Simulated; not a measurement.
CH8OSi2: single-point calculation

CH8OSi2, computed with RKS B3LYP-D4/def2-TZVPP.

The geometry comes from this level: PBE0-D4/def2-TZVP.

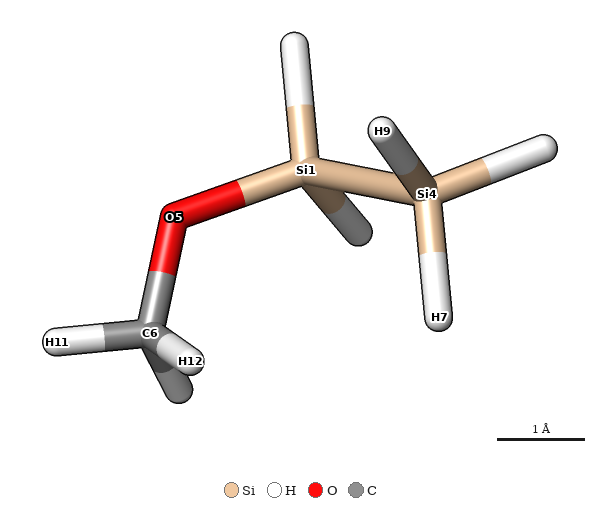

Figure 1. The input geometry (stick view, seen at a tilt; atoms are numbered from 1 in the order of the input). Bond lengths as drawn: C–H 1.09 to 1.10 Å, C–O 1.41 Å, H–Si 1.48 to 1.49 Å, O–Si 1.65 Å and Si–Si 2.35 Å.

### Input
```yaml
crystal:
  periodic: [false, false, false]
  atoms:
    - {symbol: Si, position_ang: [-0.952404, -1.026811, 0.040060]}
    - {symbol: H, position_ang: [-1.951862, -1.254956, -1.047174]}
    - {symbol: H, position_ang: [-1.042455, -2.134956, 1.023104]}
    - {symbol: Si, position_ang: [-1.437629, 1.029020, 1.070384]}
    - {symbol: O, position_ang: [0.577606, -1.085361, -0.568130]}
    - {symbol: C, position_ang: [1.019267, -0.230416, -1.595986]}
    - {symbol: H, position_ang: [-1.339524, 2.155241, 0.100479]}
    - {symbol: H, position_ang: [-2.829389, 0.993390, 1.599260]}
    - {symbol: H, position_ang: [-0.505808, 1.302318, 2.197998]}
    - {symbol: H, position_ang: [0.406922, -0.337073, -2.499232]}
    - {symbol: H, position_ang: [2.048469, -0.496193, -1.842114]}
    - {symbol: H, position_ang: [0.998120, 0.820851, -1.284906]}
basis:
  gaussian: {orbitals: def2-TZVPP}
hamiltonian: {xc: {name: B3LYP}, dispersion: d4}
```

Hardware: 8 threads of Arm Neoverse V1, 23 GiB of memory available, shared host.

Command:
```bash
dft run in.yaml --threads 8 --pin off --events-out ev --progress --plain --max-ram 19148MiB
```

### Log
```
Functional definition: B3LYP
  name "B3LYP"
  cite "Stephens, Devlin, Chabalowski & Frisch, J. Phys. Chem. 98, 11623 (1994) doi:10.1021/j100096a001"
  cite "Becke, Phys. Rev. A 38, 3098 (1988) doi:10.1103/PhysRevA.38.3098"
  cite "Lee, Yang & Parr, Phys. Rev. B 37, 785 (1988) doi:10.1103/PhysRevB.37.785"
  cite "Vosko, Wilk & Nusair, Can. J. Phys. 58, 1200 (1980) doi:10.1139/p80-159"
  parameter a0 = 0.2
  parameter ax = 0.72
  parameter ac = 0.81
  exchange = (1 - a0 - ax)*slater_x + ax*b88_x + a0*exact_x
  correlation = (1 - ac)*vwn_rpa_c + ac*lyp_c
1385 factors; their error is unknown
mean field evaluation 1: about -18967.5885 eV, gradient 5.5e1 eV
mean field evaluation 2: about -18956.3689 eV, gradient 9.4e1 eV
mean field evaluation 4: about -18973.3905 eV, gradient 5.0e0 eV
mean field evaluation 8: about -18973.4412 eV, gradient 3.6e-2 eV
mean field evaluation 16: about -18973.4559 eV, gradient 2.4e-5 eV
mean field -18973.45590153 eV, -697.2616437110 hartree, gradient 2.4e-5 eV, S^2 0.000000; 0 other end points of the search recorded, 0 dependent functions left out
reference -18973.45620943 eV, -697.2616550260 hartree; 25, 25 occupied and 233, 233 virtual orbitals, 1385 factors
Total energy: -18973.84164373 eV, -697.2758194753 hartree
```

### Key numbers

```csv
quantity,value
outcome,converged
total energy,−18973.8416 eV
mean-field energy,−18973.4562 eV
dispersion energy,−0.3854 eV
SCF solution under orbital rotations,stable
wall time,1.5 s (CPU time 10 s)
peak memory,0.63 GiB
```
